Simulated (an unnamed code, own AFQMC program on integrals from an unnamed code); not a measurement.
# AlGeH (triplet): quantum Monte Carlo beside coupled cluster at angle Al2–Ge1–H3 = 53.8°, cc-pVDZ, part 2 of 2

unnamed code, Gaussian basis, and an in-house AFQMC program on its integrals; all values are calculated; cc-pVDZ, frozen cores.

### 9 CCSDT(Q) on UHF

in.yaml

```yaml
crystal:
  periodic: [false, false, false]
  atoms:
    - {symbol: Ge, position_ang: [0.000000, -0.008843, 0.666646]}
    - {symbol: Al, position_ang: [0.000000, -0.026517, -1.782004]}
    - {symbol: H, position_ang: [0.000000, 1.347127, -0.341215]}
basis:
  gaussian: {orbitals: cc-pVDZ}
magnetization: {spin_polarized: true, initial_magnetization: 2}
correlation: {method: ccsdt_q, electrons: outside_noble_gas}
```

On the command line:

```bash
$ dft run in.yaml --threads 1 --pin off --events-out ev --progress --plain --max-ram 1382MiB
```

Output, shortened:

```text
Functional definition: HF
  name "HF"
  cite "Fock, Z. Phys. 61, 126 (1930) doi:10.1007/BF01340294"
  parent pbe
[...]
974 factors; integrals over basis functions are off by at most 1.9e-7 eV
[...]
mean field -63070.26328546 eV, -2317.7894251807 hartree, gradient 2.6e-6 eV, S^2 2.074702; 3 other end points of the search recorded, 0 dependent functions left out
determinant -63070.26328546 eV, -2317.7894251807 hartree, with singles and doubles -63074.22702147 eV, -2317.9350897923 hartree
determinant -63067.54858352 eV, -2317.6896617246 hartree, with singles and doubles -63071.44256588 eV, -2317.8327629367 hartree
19 core orbitals not correlated: weight in the atoms' cores, before any rotation towards them, 1.000 or more for the frozen orbitals, at most 0.000 for the correlated occupied ones
reference -63070.26328546 eV, -2317.7894251807 hartree; 5, 3 occupied and 26, 28 virtual orbitals, 974 factors
second order -3.06365592 eV of doubles, -0.00000000 eV of singles
cycle   1  -3.64171575 eV  change   -5.8e-1 eV  update   9.5e-2
[...]
cycle  19  -4.16636759 eV  change   -8.9e-7 eV  update   4.0e-7
perturbative correction -0.01064245 eV, -0.0003911027 hartree
Total energy: -63074.44029550 eV, -2317.9429274684 hartree
```

It took 9 s on 1 thread of Intel Xeon Platinum 8488C (Sapphire Rapids), shared host.

From the report: ⟨S²⟩ of the determinant 2.075 (pure triplet: 2.00); correlation -4.1770 eV; T1 0.040; largest double amplitude 0.08.

### 10 Phaseless AFQMC, CISD trial on UHF

It reads the integrals that the CCSD(T) run on this determinant wrote.

On the command line:

```bash
$ afqmc ham --method phaseless --trial cisd --walkers 60 --populations 1 --least-time 40 --time-step 0.005 --steps-per-block 50 --equilibration-blocks 28 --max-blocks 300 --target-error 0.00034 --factor-cut 1e-05 --start spin_pure --seed 6253 --release-times 0.24,0.51,0.99,1.62,2.4 --release-step 0.03 --release-every 4 --taylor-order 6
```

Output:

```text
orbitals 31  electrons 5 3  factors 237 of 554
reference energy -2317.78942312 Eh
CCSD correlation -0.14566840 Eh in 15 cycles, weight of the determinant in the CISD state 0.8542
energy of the start -2317.933044 Eh
 block  time / (1/Eh)  mean weight  energy / Eh
     1     0.250  1.0001  -2317.932296
     2     0.500  1.0009  -2317.933034
     3     0.750  1.0002  -2317.935091
     4     1.000  0.9999  -2317.937230
     5     1.250  0.9996  -2317.937840
     6     1.500  0.9991  -2317.938534
     7     1.750  0.9995  -2317.937914
     8     2.000  0.9998  -2317.937951
     9     2.250  1.0000  -2317.938347
    10     2.500  1.0009  -2317.941817
    17     4.250  0.9980  -2317.940302
    25     6.250  0.9997  -2317.943413
    33     8.250  1.0011  -2317.944711
    41    10.250  1.0004  -2317.945327
    49    12.250  0.9994  -2317.946123
    57    14.250  1.0015  -2317.942079
    65    16.250  1.0000  -2317.944686
    73    18.250  1.0001  -2317.940832
    81    20.250  1.0004  -2317.944093
    89    22.250  0.9994  -2317.947307
    97    24.250  0.9995  -2317.943942
   105    26.250  0.9986  -2317.941536
   113    28.250  1.0008  -2317.941961
   121    30.250  1.0007  -2317.942057
   129    32.250  1.0012  -2317.936598
   137    34.250  1.0000  -2317.938087
   145    36.250  1.0002  -2317.938898
   153    38.250  0.9973  -2317.940967
   161    40.250  1.0000  -2317.940144
   169    42.250  0.9986  -2317.938414
   177    44.250  1.0007  -2317.941119
   185    46.250  1.0001  -2317.941979
   193    48.250  1.0015  -2317.942572
   201    50.250  0.9997  -2317.938245
   209    52.250  0.9996  -2317.941549
   217    54.250  0.9989  -2317.944183
   225    56.250  1.0008  -2317.941628
   233    58.250  1.0008  -2317.944394
   241    60.250  0.9992  -2317.937338
   249    62.250  0.9992  -2317.939850
   257    64.250  1.0005  -2317.944973
   265    66.250  0.9998  -2317.940919
   273    68.250  1.0011  -2317.940871
   281    70.250  0.9999  -2317.943470
   289    72.250  1.0000  -2317.939535
   297    74.250  0.9983  -2317.941347
   305    76.250  1.0000  -2317.939274
   313    78.250  0.9994  -2317.945370
   321    80.250  0.9983  -2317.939231
blocks merged  error / Eh  count
     1  0.000160  300
     2  0.000209  150
     4  0.000267  75
     8  0.000329  37
    16  0.000399  18
    32  0.000441  9
released: time / (1/Eh)  energy / Eh  error  mean overlap
  0.24  -2317.942049  0.000286  1.0033
  0.51  -2317.942159  0.000252  1.0108
  0.99  -2317.942155  0.000247  1.0174
  1.62  -2317.942639  0.000266  1.0059
  2.40  -2317.942711  0.000324  1.0266
energy -2317.941934 +/- 0.000399 Eh
```

Energy -63074.4133 ± 0.0108 eV. Caveats: constraint bias not in the error.

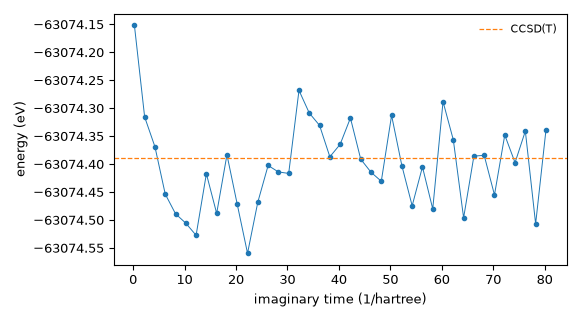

Block energies along the walk.

### 11 Phaseless AFQMC, single-determinant trial on UHF

It reads the integrals that the CCSD(T) run on this determinant wrote.

On the command line:

```bash
$ afqmc ham --method phaseless --trial hf --walkers 120 --populations 1 --least-time 40 --time-step 0.005 --steps-per-block 20 --equilibration-blocks 112 --max-blocks 600 --target-error 0.00102 --factor-cut 1e-05 --start spin_pure --seed 76 --taylor-order 6
```

Output:

```text
orbitals 31  electrons 5 3  factors 237 of 554
reference energy -2317.78942312 Eh
CCSD correlation -0.14566840 Eh in 15 cycles, weight of the determinant in the CISD state 0.8542
energy of the start -2317.790494 Eh
 block  time / (1/Eh)  mean weight  energy / Eh
     1     0.100  1.0008  -2317.808627
     2     0.200  1.0009  -2317.822575
     3     0.300  1.0001  -2317.838549
     4     0.400  1.0012  -2317.849069
     5     0.500  1.0018  -2317.858534
     6     0.600  1.0015  -2317.869427
     7     0.700  1.0006  -2317.876179
     8     0.800  0.9991  -2317.886513
     9     0.900  1.0006  -2317.894136
    10     1.000  0.9989  -2317.896204
    18     1.800  1.0004  -2317.919801
    35     3.500  0.9992  -2317.945712
    52     5.200  0.9991  -2317.939445
    69     6.900  0.9993  -2317.941584
    86     8.600  1.0005  -2317.944877
   103    10.300  1.0004  -2317.935423
   120    12.000  1.0002  -2317.946876
   137    13.700  0.9999  -2317.933571
   154    15.400  0.9994  -2317.923515
   171    17.100  0.9997  -2317.943281
   188    18.800  1.0000  -2317.929200
   205    20.500  1.0000  -2317.928496
   222    22.200  0.9994  -2317.937950
   239    23.900  1.0005  -2317.942361
   256    25.600  1.0005  -2317.938045
   273    27.300  1.0008  -2317.949145
   290    29.000  0.9994  -2317.953183
   307    30.700  0.9989  -2317.947909
   324    32.400  1.0021  -2317.942430
   341    34.100  0.9994  -2317.937598
   358    35.800  1.0003  -2317.938385
   375    37.500  1.0002  -2317.947882
   392    39.200  1.0007  -2317.932910
   409    40.900  1.0002  -2317.935369
   426    42.600  0.9996  -2317.917278
   443    44.300  0.9997  -2317.932590
   460    46.000  0.9989  -2317.925650
   477    47.700  0.9980  -2317.947239
   494    49.400  1.0005  -2317.931329
   511    51.100  1.0007  -2317.931327
   528    52.800  0.9994  -2317.923378
   545    54.500  0.9996  -2317.947173
   562    56.200  0.9993  -2317.941826
   579    57.900  0.9991  -2317.959470
   596    59.600  0.9999  -2317.966708
   613    61.300  1.0003  -2317.929541
   630    63.000  1.0007  -2317.927427
   647    64.700  0.9990  -2317.926392
   664    66.400  0.9999  -2317.925692
   681    68.100  1.0006  -2317.927837
   698    69.800  0.9996  -2317.943822
blocks merged  error / Eh  count
     1  0.000446  600
     2  0.000611  300
     4  0.000825  150
     8  0.001054  75
    16  0.001367  37
    32  0.001363  18
    64  0.001425  9
energy -2317.937716 +/- 0.001367 Eh
```

Energy -63074.2985 ± 0.0372 eV. Caveats: constraint bias not in the error.

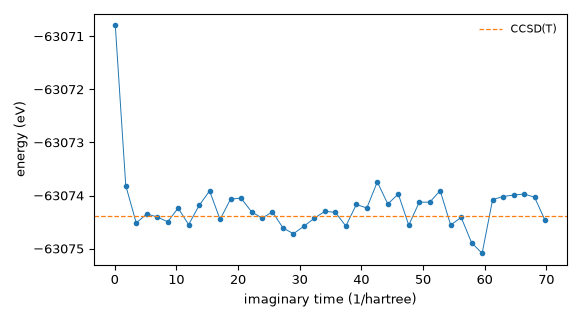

Block energies along the walk.

### 12 Free-projection AFQMC, CISD trial on UHF

It reads the integrals that the CCSD(T) run on this determinant wrote.

On the command line:

```bash
$ afqmc ham --method free --trial cisd --walkers 60 --time-step 0.03 --max-blocks 80 --target-error 0.00034 --factor-cut 1e-05 --seed 717 --times 0,0.3,0.6,1.2,1.8,2.4,3.6,4.8,6 --taylor-order 8
```

Output:

```text
orbitals 31  electrons 5 3  factors 237 of 554
reference energy -2317.78942312 Eh
CCSD correlation -0.14566840 Eh in 15 cycles, weight of the determinant in the CISD state 0.8542
repeat  energy at the last time / Eh  error
    10  -2317.942726  0.000903
    20  -2317.943521  0.000943
    30  -2317.943133  0.000708
    40  -2317.943222  0.000613
    50  -2317.943099  0.000512
    60  -2317.942903  0.000477
    70  -2317.942889  0.000422
    80  -2317.943059  0.000401
time / (1/Eh)  energy / Eh  error  mean overlap
  0.00  -2317.935008  0.000082  1.1700
  0.30  -2317.937740  0.000119  1.1737
  0.60  -2317.939434  0.000140  1.1752
  1.20  -2317.940952  0.000151  1.1820
  1.80  -2317.942044  0.000211  1.1752
  2.40  -2317.942218  0.000238  1.1819
  3.60  -2317.942492  0.000338  1.1879
  4.80  -2317.942744  0.000306  1.1897
  6.00  -2317.943059  0.000401  1.1900
energy -2317.943059 +/- 0.000401 Eh
```

Energy -63074.4439 ± 0.0109 eV. Caveats: remainder of the start not in the error.

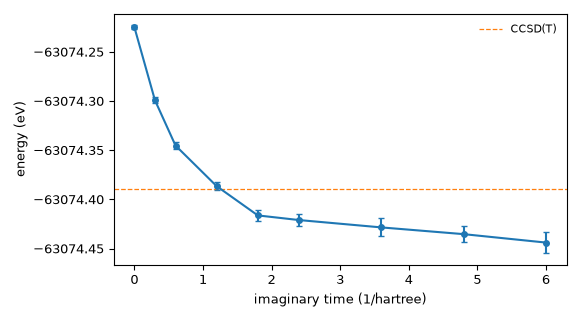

Energy against projection time, with error bars.

### 13 Free-projection AFQMC, single-determinant trial on UHF (settings varied)

It reads the integrals that the CCSD(T) run on this determinant wrote.

On the command line:

```bash
$ afqmc ham --method free --trial hf --walkers 20 --time-step 0.08 --max-blocks 60 --target-error 0.00068 --factor-cut 1e-06 --seed 7250 --times 0.0,0.4,0.8,1.6,2.4 --taylor-order 10
```

Output:

```text
orbitals 31  electrons 5 3  factors 283 of 554
reference energy -2317.78942312 Eh
CCSD correlation -0.14566842 Eh in 15 cycles, weight of the determinant in the CISD state 0.8542
Error: the cluster equations did not converge
```

No energy. The run doesn't count as converged.

### 14 AFQMC on the ladder

On the UHF determinant, counted from CCSDT(Q) (a yardstick, not exact):

| level | energy (eV) | from CCSDT(Q) (kJ/mol) | statistical error (kJ/mol) |
| --- | --- | --- | --- |
| HF | -63070.2632 | +403.0 |  |
| MP2 | -63073.3269 | +107.4 |  |
| CCSD | -63074.2271 | +20.6 |  |
| CCSD(T) | -63074.3889 | +5.0 |  |
| CCSDT(Q) | -63074.4403 | 0.0 |  |
| Phaseless AFQMC, CISD trial, step 0.005, 60 walkers | -63074.4133 | +2.6 | 1.0 |
| Phaseless AFQMC, single-determinant trial, step 0.005, 120 walkers | -63074.2985 | +13.7 | 3.6 |
| Free-projection AFQMC, CISD trial, step 0.03, 60 walkers | -63074.4439 | -0.3 | 1.1 |

The functionals' totals stand on their own zeros and serve differences with other points: PBE -63116.633 eV; r2SCAN -63127.725 eV; PBE0 -63118.635 eV; B3LYP -63130.687 eV; wB97M-V -63125.225 eV; B2PLYP -63114.129 eV.

### 15 Results

What follows sums up all 2 parts.

```
                                                      quantity               value
                                  CCSD(T) on UHF from CCSDT(Q)         +5.0 kJ/mol
              Phaseless AFQMC, CISD trial on UHF from CCSDT(Q)   +2.6 ± 1.0 kJ/mol
Phaseless AFQMC, single-determinant trial on UHF from CCSDT(Q)  +13.7 ± 3.6 kJ/mol
        Free-projection AFQMC, CISD trial on UHF from CCSDT(Q)   -0.3 ± 1.1 kJ/mol
```

**Reading.** On UHF the phaseless walk with the CISD trial lies +2.6 kJ/mol from CCSDT(Q), within three error bars. Free projection has no constraint; at the last time it gives -0.3 ± 1.1 kJ/mol, and from a start that isn't spin pure other spins can mix in. Error bars are statistical and leave out the constraint, the time step and what remains of the start.
